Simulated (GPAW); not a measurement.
## RbBr (Fm-3m): changed settings of a GW run in GPAW

Aim: change inputs of a GW run on RbBr (Fm-3m) and see what moves.

Calculated with GPAW 26.7.0; PBE and many-body steps on it, plane waves.

The database entry behind the starting cell differs from later determinations by our own check (about 0.5 % short), so it need not match the best structure at ambient conditions.

### 1. Set-up

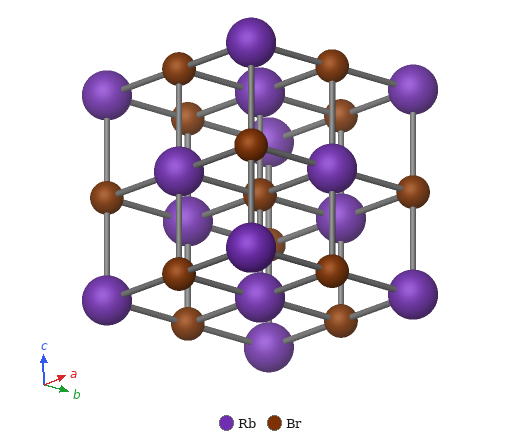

The cell as given, from a free direction (rubidium purple, bromine brown). This picture shows the conventional cell, with its axes. Some periodic images of atoms are drawn too.

As a file:

```cif
data_structure
_symmetry_space_group_name_H-M 'Fm-3m'
_symmetry_Int_Tables_number 225
_cell_length_a 6.8540
_cell_length_b 6.8540
_cell_length_c 6.8540
_cell_angle_alpha 90.000
_cell_angle_beta 90.000
_cell_angle_gamma 90.000
_cell_volume 321.98
loop_
_atom_site_label
_atom_site_type_symbol
_atom_site_symmetry_multiplicity
_atom_site_Wyckoff_symbol
_atom_site_fract_x
_atom_site_fract_y
_atom_site_fract_z
_atom_site_occupancy
Rb1 Rb 4 a 0.00000 0.00000 0.00000 1
Br1 Br 4 b 0.50000 0.00000 0.00000 1
```

The cell and positions come from the Crystallography Open Database and are kept as given unless a step says otherwise.

### 2. Base

This step: GPAW 26.7.0; G0W0 on PBE, plane waves, PAW.

G0W0 replaces the xc potential by the self-energy, built once from these orbitals. Only a window of levels is corrected, while the sums run over the empty bands that the input names.

Contents of run.py:

```python
import json
import numpy as np
from gpaw.mpi import world
from gpaw.response.g0w0 import G0W0

gw = G0W0('full.gpw',
    filename='gw',
    kpts=[0],
    bands=(6, 10),
    ecut=48,
    nbands=60,
    integrate_gamma='WS',
    ppa=True)
gw.calculate()
res = {mode: {k: v for k, v in r.items() if k != 'sigma_eskwn'}
       for mode, r in gw.all_results.items()}

if world.rank == 0:
    with open('result.json', 'w') as f:
        json.dump(res, f, default=lambda x: x.tolist())
```

Run with:

```sh
$ mpirun -n 4 gpaw python run.py
```

Numbers of over 12 decimals in the logs are rounded to 6 here.

The program printed:

```text
Using integrator: PointIntegrator
FrequencyGridDescriptor(from 0.000+0.000j to 0.000+27.211j eV, 2 points)
Nonperiodic BCs:  [False False False]
Using integrator: PointIntegrator
FrequencyGridDescriptor(from 0.000+0.000j to 0.000+27.211j eV, 2 points)
Nonperiodic BCs:  [False False False]
  ___  _ _ _
 |   || | | |
 | | || | | |
 |__ ||_____|
 |___|

BZ k-points: Symmetries present (total): 48

  [... matrices ...]
64 k-points: 4 x 4 x 4 Monkhorst-Pack grid + [1/8,1/8,1/8]
8 k-points in the irreducible part of the Brillouin zone
       k-points in crystal coordinates                weights
   0:     0.00000000    0.00000000    0.00000000          1/64
   1:     0.25000000    0.25000000    0.00000000          6/64
   2:     0.25000000    0.25000000    0.25000000          8/64
   3:     0.50000000    0.25000000   -0.25000000          6/64
   4:     0.50000000    0.25000000    0.25000000         12/64
   5:     0.50000000    0.50000000    0.00000000          3/64
   6:     0.50000000    0.50000000    0.25000000         24/64
   7:     0.50000000    0.50000000    0.50000000          4/64

Distributing spins, k-points and bands (1 x 1 x 4) over 4 processes
Number of blocks: 1

Quasi particle states:
k-points (IBZ indices): [0]
Band range: (6, 10)
  [... matrices ...]
Computational parameters:
Plane wave cut-off: 48 eV
Number of bands: 60
Coulomb cutoff: None
Broadening: 0.1 eV

fxc modes: GW
Kernel: RPA
Using Godby-Needs plasmon-pole approximation:
  Fitting energy: i*E0, E0 = 1.000 Hartree
Summing all q:

Calculating screened Coulomb potential
No Coulomb truncation
FrequencyGridDescriptor(from 0.000+0.000j to 0.000+27.211j eV, 2 points)
Removing empty qpoint cache files...

Calculating chi0 body with:
    Ground state adapter containing:
    Number of spins: 1
    Number of kpoints: 64
    Number of irreducible kpoints: 8
    Number of completely occupied states: 8
    Number of partially occupied states: 8
    Occupied states memory: 1.6875 M / cpu

    Linear response parametrization:
    q_c: [0.0, 0.0, 0.0]
    Number of frequency points: 2
    Planewave cutoff: 48.0
    Number of bands: 60
    Number of planewaves: 59
    Broadening (eta): 1e-06
    comm.size: 4
    kncomm.size: 4
    blockcomm.size: 1

    Memory estimate of potentially large arrays:
        chi0_wGG: 0.106232 M / cpu
Integrating chi0 body.

Symmetries of q_c:
    Direct symmetries (Uq -> q): 48
    Indirect symmetries (TUq -> q): 0
In total 48 allowed symmetries.

  [... matrices ...]
8 groups of equivalent kpoints. 87.5% reduction.

Integral kind: response function
Integrating chi0 head and wings.

Symmetries of q_c:
    Direct symmetries (Uq -> q): 48
    Indirect symmetries (TUq -> q): 0
In total 48 allowed symmetries.

  [... matrices ...]
8 groups of equivalent kpoints. 87.5% reduction.

Integral kind: response function wings

Calculating chi0 body with:
    Ground state adapter containing:
    Number of spins: 1
    Number of kpoints: 64
    Number of irreducible kpoints: 8
    Number of completely occupied states: 8
    Number of partially occupied states: 8
    Occupied states memory: 1.6875 M / cpu

    Linear response parametrization:
[... the further q-points ...]

Results:
f:      Occupation numbers
eps:     KS-eigenvalues [eV]
vxc:     KS vxc [eV]
exx:     Exact exchange [eV]
sigma:   Self-energies [eV]
dsigma:  Self-energy derivatives
Z:       Renormalization factors
qp:      QP-energies [eV]

k-point 0 (0): (0.000, 0.000, 0.000)                GW
band       f     eps     vxc     exx   sigma  dsigma       Z      qp
                                                                   GW
   6   1.000  -0.082 -15.451 -19.335   2.116  -0.209   0.827  -1.545
   7   1.000  -0.082 -15.451 -19.335   2.116  -0.209   0.827  -1.545
   8   0.000   4.286  -7.670  -4.190  -2.718  -0.139   0.878   4.955
   9   0.000   7.203  -7.950  -3.803  -2.735  -0.143   0.875   8.437
```

The job ended after 14 s (4 MPI ranks of Intel Xeon Platinum 8375C at 2.90GHz (Ice Lake), shared host; peak memory 1.2 GiB; 57 s of CPU time).

Numbers from this step:

- G0W0 gap on the points computed: 6.500 eV
- least direct G0W0 gap on the computed points: 6.500 eV
- Z at the valence top: 0.8269
- Z at the conduction bottom: 0.8776
- starting gap on the mesh: 4.368 eV
- k of the valence top: 0, 0, 0
- k of the conduction bottom: 0, 0, 0

The gap on the mesh goes from 4.37 eV to 6.50 eV, a correction of +2.13 eV.

### 3. Fit frequency of the plasmon pole

Edit run.py of step 2 so:

```diff
@@ -9,6 +9,7 @@
     bands=(6, 10),
-    ecut=48,
-    nbands=60,
+    ecut=64,
+    nbands=93,
     integrate_gamma='WS',
-    ppa=True)
+    ppa=True,
+    E0=15.0)
 gw.calculate()
```

Run with:

```sh
$ mpirun -n 4 gpaw python run.py
```

The program printed:

```text
Using integrator: PointIntegrator
FrequencyGridDescriptor(from 0.000+0.000j to 0.000+15.000j eV, 2 points)
Nonperiodic BCs:  [False False False]
Using integrator: PointIntegrator
FrequencyGridDescriptor(from 0.000+0.000j to 0.000+15.000j eV, 2 points)
Nonperiodic BCs:  [False False False]
  ___  _ _ _
 |   || | | |
 | | || | | |
 |__ ||_____|
 |___|

BZ k-points: Symmetries present (total): 48

  [... matrices ...]
64 k-points: 4 x 4 x 4 Monkhorst-Pack grid + [1/8,1/8,1/8]
8 k-points in the irreducible part of the Brillouin zone
       k-points in crystal coordinates                weights
   0:     0.00000000    0.00000000    0.00000000          1/64
   1:     0.25000000    0.25000000    0.00000000          6/64
   2:     0.25000000    0.25000000    0.25000000          8/64
[...]
6:     0.50000000    0.50000000    0.25000000         24/64
   7:     0.50000000    0.50000000    0.50000000          4/64

Distributing spins, k-points and bands (1 x 1 x 4) over 4 processes
Number of blocks: 1

Quasi particle states:
k-points (IBZ indices): [0]
Band range: (6, 10)
  [... matrices ...]
Computational parameters:
Plane wave cut-off: 64 eV
Number of bands: 93
Coulomb cutoff: None
Broadening: 0.1 eV

fxc modes: GW
Kernel: RPA
Using Godby-Needs plasmon-pole approximation:
  Fitting energy: i*E0, E0 = 0.551 Hartree
Summing all q:

Calculating screened Coulomb potential
No Coulomb truncation
FrequencyGridDescriptor(from 0.000+0.000j to 0.000+15.000j eV, 2 points)
Removing empty qpoint cache files...

Calculating chi0 body with:
    Ground state adapter containing:
    Number of spins: 1
    Number of kpoints: 64
    Number of irreducible kpoints: 8
    Number of completely occupied states: 8
    Number of partially occupied states: 8
    Occupied states memory: 1.6875 M / cpu

    Linear response parametrization:
    q_c: [0.0, 0.0, 0.0]
    Number of frequency points: 2
    Planewave cutoff: 64.0
    Number of bands: 93
    Number of planewaves: 89
    Broadening (eta): 1e-06
    comm.size: 4
    kncomm.size: 4
    blockcomm.size: 1

    Memory estimate of potentially large arrays:
        chi0_wGG: 0.241730 M / cpu
Integrating chi0 body.

Symmetries of q_c:
    Direct symmetries (Uq -> q): 48
    Indirect symmetries (TUq -> q): 0
In total 48 allowed symmetries.

  [... matrices ...]
8 groups of equivalent kpoints. 87.5% reduction.

Integral kind: response function
Integrating chi0 head and wings.

Symmetries of q_c:
    Direct symmetries (Uq -> q): 48
    Indirect symmetries (TUq -> q): 0
In total 48 allowed symmetries.

  [... matrices ...]
8 groups of equivalent kpoints. 87.5% reduction.

Integral kind: response function wings

Calculating chi0 body with:
    Ground state adapter containing:
    Number of spins: 1
    Number of kpoints: 64
    Number of irreducible kpoints: 8
    Number of completely occupied states: 8
    Number of partially occupied states: 8
    Occupied states memory: 1.6875 M / cpu

    Linear response parametrization:
    q_c: [0.25, 0.25, 0.0]
[... the further q-points ...]

Results:
f:      Occupation numbers
eps:     KS-eigenvalues [eV]
vxc:     KS vxc [eV]
exx:     Exact exchange [eV]
sigma:   Self-energies [eV]
dsigma:  Self-energy derivatives
Z:       Renormalization factors
qp:      QP-energies [eV]

k-point 0 (0): (0.000, 0.000, 0.000)                GW
band       f     eps     vxc     exx   sigma  dsigma       Z      qp
                                                                   GW
   6   1.000  -0.082 -15.451 -19.335   1.967  -0.224   0.817  -1.649
   7   1.000  -0.082 -15.451 -19.335   1.967  -0.224   0.817  -1.649
   8   0.000   4.286  -7.670  -4.190  -2.725  -0.153   0.867   4.941
   9   0.000   7.203  -7.950  -3.803  -2.790  -0.158   0.864   8.374
```

Run time: 18 s. Hardware: 4 MPI ranks; peak memory 1.1 GiB.

This step gave:

```yaml
g0w0_gap_on_the_points_computed: 6.590 eV
least_direct_g0w0_gap_on_the_computed_points: 6.590 eV
z_at_the_valence_top: 0.8167
z_at_the_conduction_bottom: 0.8675
starting_gap_on_the_mesh: 4.368 eV
k_of_the_valence_top: 0, 0, 0
k_of_the_conduction_bottom: 0, 0, 0
```

Against G0W0 in GPAW (4×4×4 mesh, 60 bands, screening to 48 eV, Godby-Needs plasmon pole), the gap moves by +0.090 eV.

### 4. Unknown treatment of q = 0

Edit run.py of step 3 so:

```diff
@@ -11,5 +11,4 @@
     nbands=93,
-    integrate_gamma='WS',
-    ppa=True,
-    E0=15.0)
+    integrate_gamma='analytic',
+    ppa=True)
 gw.calculate()
```

Run with:

```sh
$ mpirun -n 4 gpaw python run.py
```

The program printed:

```text

--- the script ended with ---
KeyError: 'analytic'
```

Run time: 12 s. Hardware: 4 MPI ranks; peak memory 0.5 GiB.

The run stopped with an error after 12 s.

The fault put into this input: unknown treatment of q = 0.

### 5. The runs together

Times are wall times on 4 MPI ranks of Intel Xeon Platinum 8375C at 2.90GHz (Ice Lake), shared host, good to a factor of about two.

```tsv
run	mesh	bands	screening cutoff (eV)	DFT gap (eV)	gap on the mesh (eV)	direct (eV)	time
base	4×4×4	60	48	4.368	6.500	6.500	14 s
fit frequency of the plasmon pole	4×4×4	93	64	4.368	6.590	6.590	18 s
```

### 6. Summary of results

* base: 6.500 eV
* fit frequency of the plasmon pole: 6.590 eV
* known limits: not at the basis limit; no spin-orbit coupling

**Reading.** Fit frequency of the plasmon pole: +0.090 eV against base (keys changed: ecut_chi, nbands and E0; the shift is their joint effect). Bands and cutoff are finite, so the gap is not at the basis limit. The miss can reach some tenths of an eV and take either sign; the mesh is an error of its own. These stock PAW sets were not made for GW; the filled d or f shell of Br lies in the frozen core, which bears on start and correction. In the G0W0 runs levels were corrected at 1 k point alone, so a gap called «on the mesh» is the least over those, and an edge elsewhere would be missed. The many-body steps are scalar-relativistic: spin-orbit coupling is not in them.

[Paths, hosts, dates, memory and timing lines, banners, echoed tables and standing remarks are left out of the program output.]

[Logs are printed without paths, hosts, clocks, repeated set-up lines and the standing remarks that a program may print on its own settings, such as how far it seeks lower states.]

[Runs of the session that timed out or met a known fault of the program may be left out.]

[Hosts, paths, dates, database ids (printed as entryN), source tags and the programs' standing remarks are cut or masked in the printed files.]
